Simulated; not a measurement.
# Run report: TiAl$_{3}$, single-point calculation

- system: TiAl$_{3}$ (I4/mmm, 4 atoms in the cell)
- method: DFT, r2SCAN, paw_fr, spin-orbit coupling

The structure derives from a Materials Project entry. Figures and captions count atoms from 1; the log counts them from 0 in places.

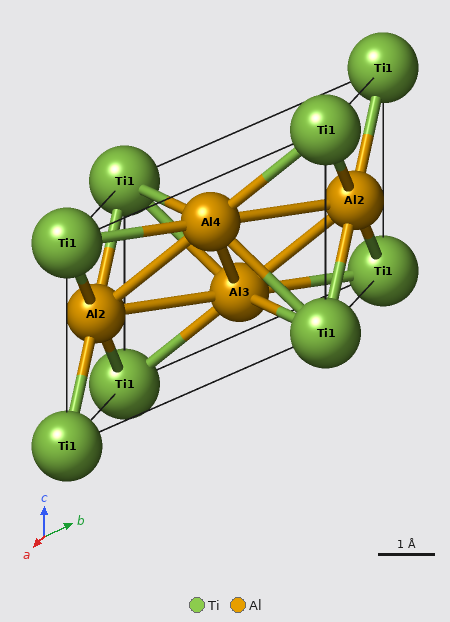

Fig. 1: The structure as given in the input (ball-and-stick view of the cell of the calculation, seen at an oblique angle; atoms are numbered from 1 in the order of the input). An atom can appear more than once, as a periodic image. Near neighbours in the periodic cell (some may lie outside the picture): Ti has 12 Al at 2.70 to 2.87 Å; Al has 8 Al at 2.70 to 2.87 Å and 4 Ti at 2.70 to 2.87 Å.

### Input file
```yaml
crystal:
  lattice:
    - [3.8240007104, 0.0, 0.0]
    - [-1.9120003552, 4.6894073983, 0.0]
    - [0.0, 1.5591502498, 3.4917090273]
  atoms:
    - { symbol: Ti, position: [0.0, 0.0, 0.0] }
    - { symbol: Al, position: [0.5, 0.0, 0.5] }
    - { symbol: Al, position: [0.25, 0.5, 0.25] }
    - { symbol: Al, position: [0.75, 0.5, 0.75] }
basis:
  ecutwfc: 500
kpoints:
  mp_grid: { grid: [10, 8, 10] }
hamiltonian:
  xc: r2scan
  pseudopotentials: { kind: paw_fr }
scf:
  occupations: { method: gaussian, width: 0.1 }
output:
  forces: true
  eigenvalues: true
  stress: true
magnetization:
  noncollinear: true
  spin_orbit: true
```

Launched with:
```bash
dft run input.yaml --threads 2 --pin off --max-ram 5120MiB --backend cpu --events-out ev --progress --plain --runs-dir out
```

### What the program printed
```
Warning: crystal.symmetry: narrowed to the stabiliser of the k-point mesh — unitary ops 16 → 4, anti-unitary 16 → 4; excluded 24 operations that carry a point of the 10×8×10 mesh (shift [0, 0, 0]) off the mesh (the run samples exactly the mesh kpoints.mp_grid names, as under crystal.symmetry.detect: false, and its converged state has the mesh's symmetry, not the crystal's; ε∞, the Born charges and the force constants of a linear response (`dielectric:` by the response, `phonons.method: dfpt`) are averaged over those of the crystal's operations that the state keeps within a tolerance, where `mesh_tensors`, `unaveraged_element` or `gamma_mean_max_change_ev_ang2` stands beside them; a row that `dielectric.field_direction` solves alone is averaged likewise, with nothing beside; a Γ-centred mesh of equal divisions is mapped onto itself by every operation and keeps the whole group, as does a half-shifted one under kpoints.further_shifts: images)
Engine: dft, x86_64-unknown-linux-gnu
Pseudopotentials: kind: paw_fr
Pseudopotential: Ti, paw_fr, valence charge 12, recommended cutoff 500 eV (meta_gga), Ti.paw#standard-fr
Pseudopotential: Al, paw_fr, valence charge 3, recommended cutoff 500 eV (meta_gga), Al.paw#standard-fr
Functional definition: r2SCAN
  parameter k0 = 0.174
  parameter k1 = 0.065
  parameter a1 = 4.9479
  exchange = r2scan_x(k0 = k0, k1 = k1, a1 = a1)
  correlation = r2scan_c
non-collinear run that drives no moment, with spin-orbit: no starting moment large enough to seed its density (crystal.atoms[].spin), no starting occupations that ask for one, no magnetisation constraint and no magnetic field, so the semilocal B_xc is pinned to zero
Crystal: 4 atoms, lattice volume = 62.614 Å³
Basis set: ecut = 500 eV, 1555 PW (Γ), exchange–correlation on 120×160×120 points (64 copies of the dense FFT grid, shifted against one another)
Bands: 30, of which v1, the nominal top of the filled ones, is band 21 counted from 1 (20 counted from 0)
Symmetry: 4 space group operations + 4 with time reversal
k-points: 227 of 800
Projection manifold: j_resolved (fully-relativistic pseudo-atomic orbitals)
Non-local potential: Ti, projectors of the file, l = 0: 3, l = 1: 4, l = 2: 6, l = 3: 2
Non-local potential: Al, projectors of the file, l = 0: 2, l = 1: 4, l = 2: 2
PAW form: soft (Blöchl's): semilocal exchange-correlation on the pseudo side does not see the compensation charge
PAW frozen core: Ti, regenerated for the run's functional (the file was generated under x = pbe(κ = 0.804, μ = 0.2195149727645171), c = pbe(β = 0.06672455060314922))
PAW frozen core: Al, regenerated for the run's functional (the file was generated under x = pbe(κ = 0.804, μ = 0.2195149727645171), c = pbe(β = 0.06672455060314922))
PAW one-centre angular grid: Ti, 590 points (default); XC on 323 of its mesh's 2605 points in the sphere
PAW one-centre angular grid: Al, 302 points (default); XC on 224 Gauss nodes
Initial density: superposition of atomic densities (chi_scale 0.1, normalization cell, long waves kept (reshape's long-wave potential 0.00 eV rms))
Initial wavefunctions: pseudopotential atomic-orbital guess
Functional: x = r2scan, c = r2scan; τ floored in thin density (d = 2e-4 eV/Å³)
SCF iter   1: F=—  HF=-4126.143526 eV  |F-HF|=—  |Δ(HF+E_count)|=         —  Δρ=3.36e-2  dr2=7.26e-1  dr2_τ=7.09e-3  dr2_m=0.00e0 (ungated)  ethr=3.10e-3  |M|=0.00e0 ∫|m|=0.00e0 μB  |m|>n=0.0e0 m-floor=0.0e0 τ_xc=0.0e0  β_m=0.30  ⟨swp⟩=5.9  Hψ=18942  notcnv=0
preconditioner: auto → Kerker (q_TF=auto, 2.274 Å⁻¹)  [metal: Δε(μ)=0.022 eV  Ē_g=6.032 eV  σ=0.100 eV  W_gap=0.12  n_scr=10 (ndim 8)  ℏωp=16.9 eV  f_vac=0.000  D(μ)=1.47/eV (n_scr^D=10)]
spin=Noncollinear: Kerker preconditioning applied to the charge; magnetization (m_x, m_y, m_z) channels mix plain (no charge-response kernel on spin).
SCF iter   2: F=—  HF=-4126.204401 eV  |F-HF|=—  |Δ(HF+E_count)|=   6.09e-2  Δρ=2.45e-2  dr2=4.40e-1  dr2_τ=7.13e-4  dr2_m=0.00e0 (ungated)  ethr=3.10e-3  |M|=0.00e0 ∫|m|=0.00e0 μB  |m|>n=0.0e0 m-floor=0.0e0 τ_xc=0.0e0  β_m=0.65  ⟨swp⟩=2.0  Hψ=4977  notcnv=0  defer=624
SCF iter   3: F=—  HF=-4126.142275 eV  |F-HF|=—  |Δ(HF+E_count)|=   6.21e-2  Δρ=1.11e-2  dr2=7.96e-2  dr2_τ=1.37e-3  dr2_m=0.00e0 (ungated)  ethr=2.09e-3  |M|=0.00e0 ∫|m|=0.00e0 μB  |m|>n=0.0e0 m-floor=0.0e0 τ_xc=0.0e0  β_m=0.66  ⟨swp⟩=2.6  Hψ=4725  notcnv=0  defer=628
SCF iter   4: F=—  HF=-4126.118626 eV  |F-HF|=—  |Δ(HF+E_count)|=   2.36e-2  Δρ=1.46e-3  dr2=1.05e-3  dr2_τ=1.30e-5  dr2_m=0.00e0 (ungated)  ethr=3.79e-4  |M|=0.00e0 ∫|m|=0.00e0 μB  |m|>n=0.0e0 m-floor=0.0e0 τ_xc=0.0e0  β_m=0.81  ⟨swp⟩=3.0  Hψ=6174  notcnv=0  defer=628
SCF iter   5: F=—  HF=-4126.119325 eV  |F-HF|=—  |Δ(HF+E_count)|=   6.99e-4  Δρ=8.26e-4  dr2=6.51e-4  dr2_τ=9.68e-6  dr2_m=0.00e0 (ungated)  ethr=4.99e-6  |M|=0.00e0 ∫|m|=0.00e0 μB  |m|>n=0.0e0 m-floor=0.0e0 τ_xc=0.0e0  β_m=0.87  ⟨swp⟩=2.0  Hψ=4598  notcnv=0  defer=628
SCF iter   6: F=—  HF=-4126.119255 eV  |F-HF|=—  |Δ(HF+E_count)|=   6.91e-5  Δρ=2.45e-4  dr2=5.45e-5  dr2_τ=1.50e-7  dr2_m=0.00e0 (ungated)  ethr=3.10e-6  |M|=0.00e0 ∫|m|=0.00e0 μB  |m|>n=0.0e0 m-floor=0.0e0 τ_xc=0.0e0  β_m=0.88  ⟨swp⟩=2.0  Hψ=3568  notcnv=0  defer=628
SCF iter   7: F=—  HF=-4126.119246 eV  |F-HF|=—  |Δ(HF+E_count)|=   9.60e-6  Δρ=2.11e-5  dr2=2.96e-7  dr2_τ=1.88e-9  dr2_m=0.00e0 (ungated)  ethr=2.60e-7  |M|=0.00e0 ∫|m|=0.00e0 μB  |m|>n=0.0e0 m-floor=0.0e0 τ_xc=0.0e0  β_m=0.94  ⟨swp⟩=2.1  Hψ=4109  notcnv=0  defer=628
SCF iter   8: F=-4126.119246 eV  HF=-4126.119246 eV  |F-HF|=5.95e-8  |Δ(HF+E_count)|=   8.16e-8  Δρ=7.97e-6  dr2=7.59e-8  dr2_τ=3.28e-10  dr2_m=0.00e0 (ungated)  ethr=4.76e-10  |M|=0.00e0 ∫|m|=0.00e0 μB  |m|>n=0.0e0 m-floor=0.0e0 τ_xc=0.0e0  ⟨swp⟩=9.7  Hψ=14698  notcnv=0
SCF 1 converged in 8 iterations: F = -4126.119246 eV  dr2 = 7.59e-8
  greatest PAW one-centre occupation: 1.001 electrons in one spin orbital (limit 2), on the Ti atom at site 0 (counted from 0), in its partial waves of l = 1
```

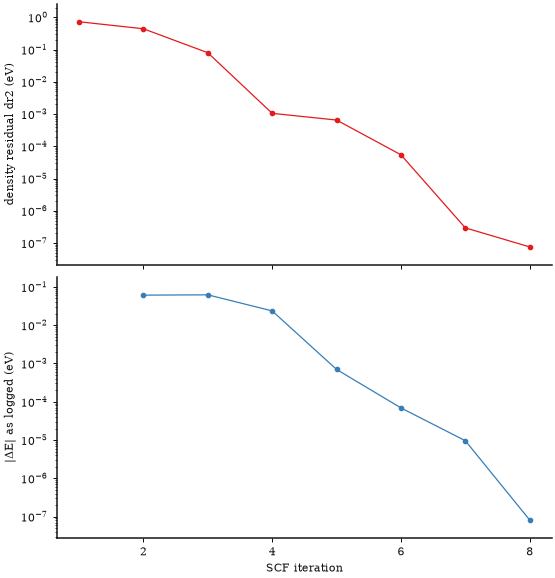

Fig. 2: Convergence of the self-consistent field: density residual dr2 and size of the energy change against the SCF iteration. The residual falls at every step.

```
SCF converged after 8 iterations
Magnetization: |M| = 0.0000 μB,  M = (+0.0000, +0.0000, +0.0000) μB
Absolute magnetization: 0.0000 μB (∫|m|)
  site 0: m = (+0.0000, +0.0000, +0.0000) μB, |m| = 0.0000 μB  (R = 1.12 Å)
  site 1: m = (+0.0000, +0.0000, +0.0000) μB, |m| = 0.0000 μB  (R = 1.12 Å)
  site 2: m = (+0.0000, +0.0000, +0.0000) μB, |m| = 0.0000 μB  (R = 1.12 Å)
  site 3: m = (+0.0000, +0.0000, +0.0000) μB, |m| = 0.0000 μB  (R = 1.12 Å)
Free energy (F): -4126.119246 eV
Harris-Foulkes:  -4126.119246 eV  (|F-HF|=5.95e-8)
Internal energy: -4126.111607 eV  (E = F + TS)
E sigma→0 (E₀):  -4126.115426 eV
Entropy (-TS):   -0.007639 eV (-1.910 meV/atom)
Fermi energy:    9.684256 eV
--- Per-component energies (eV) ---
  E_band       = -166.127522
  E_kinetic    = 345.042389
  E_local      = -1183.993813  (includes V_loc(G=0)·N_el)
  E_nonlocal   = 37.644569
  E_hartree    = 521.239429
  E_xc         = -204.740701
  E_vxc        = -228.343029  (∫ρ·V_xc dr)
  E_paw        = -2475.946369  (= ΣΔE_a)
  E_vpaw       = -191.708206  (= ΣTr[D̂ρ^β])
  E_aug_tail   = 0.000093  (compensation charges beyond the density's cutoff)
  E_vtau       = 12.740261  (kinetic-family band-sum trace: ∫τ·v_τ [+ j·A + Jᵃ·Aᵃ] dr)
  E_ewald      = -1164.923897
  E_core_change = -0.433308  (= ΣΔE_core)
  E_smearing   = -0.007639  (= −TS)
  E_closure    = 0.000000  (closes the sum)
  Σ components = -4126.119246   (vs F -4126.119246, Δ=0.00e0)
--- Forces (eV/Å), atoms counted from 1 ---
  atom   1  Ti     0.00000000     0.00000000     0.00000000
  atom   2  Al     0.00000000     0.00000000     0.00000000
  atom   3  Al     0.00105133     0.00042866     0.00095997
  atom   4  Al    -0.00105133    -0.00042866    -0.00095997
  max |Σ_I F_I| component: 0.00e0 eV/Å
--- Stress (GPa, compression-positive) ---
        0.048095       0.052943      -0.035949
        0.052943      -0.231739       0.061954
       -0.035949       0.061954       0.048562
  P = ⅓ Tr σ = -0.0450 GPa (-0.450 kbar)
--- Band table (eV; the first three rows and the last of 227) ---
  k-point 0: bands = ["-49.1378", "-49.1378", "-24.8099", "-24.8099", "-24.1832", "-24.1832", "-24.1376", "-24.1376", "-1.0499", "-1.0499", "6.7295", "6.7295", "6.8050", "6.8050", "8.2333", "8.2333", "8.3767", "8.3767", "8.3833", "8.3833", "10.5593", "10.5593", "11.4374", "11.4374", "11.4761", "11.4761", "11.8872", "11.8872", "12.5765", "12.5765"]
  k-point 1: bands = ["-49.1376", "-49.1376", "-24.8108", "-24.8108", "-24.1846", "-24.1846", "-24.1379", "-24.1379", "-0.9176", "-0.9176", "6.1493", "6.1493", "7.3518", "7.3518", "7.9062", "7.9062", "8.2027", "8.2027", "8.4610", "8.4610", "10.1540", "10.1540", "11.1710", "11.1710", "11.7723", "11.7723", "11.9389", "11.9389", "12.8928", "12.8928"]
  k-point 2: bands = ["-49.1373", "-49.1373", "-24.8131", "-24.8131", "-24.1884", "-24.1884", "-24.1386", "-24.1386", "-0.5244", "-0.5244", "5.5366", "5.5366", "6.7020", "6.7020", "7.6660", "7.6660", "8.4575", "8.4575", "8.6611", "8.6611", "9.6706", "9.6706", "10.8463", "10.8463", "11.7700", "11.7700", "12.5132", "12.5132", "13.3421", "13.3421"]
  k-point 226: bands = ["-49.1351", "-49.1351", "-24.8264", "-24.8264", "-24.2099", "-24.2099", "-24.1420", "-24.1420", "3.4788", "3.4788", "4.3001", "4.3001", "5.1390", "5.1390", "5.5715", "5.5715", "6.6740", "6.6740", "7.3485", "7.3485", "8.6411", "8.6411", "11.6393", "11.6393", "11.9242", "11.9242", "12.4737", "12.4737", "12.6843", "12.6843"]
```

### Key numbers

```tsv
quantity	value
outcome	converged
space group (tolerance 0.01 Å)	I4/mmm (139)
electrons treated	21
free energy	−4126.1192 eV
Fermi energy	9.684 eV
gap on the k-point mesh	none (metallic)
net moment of the cell	0.00 μB
integrated absolute moment	0.00 μB
pressure	−0.05 GPa
largest force (length of the vector)	0.001 eV/Å
hardware	2 threads of Intel Xeon (Granite Rapids), 32 GiB of memory available, shared host
wall time	35 s (CPU time 69 s)
peak memory	1.2 GiB
```

### Notes

Settings chosen away from the usual ones: hamiltonian.pseudopotentials set to {"kind": "paw_fr"}; magnetization set to {"noncollinear": true, "spin_orbit": true}. The program warns: the k-point mesh lowers the symmetry that the run can use.
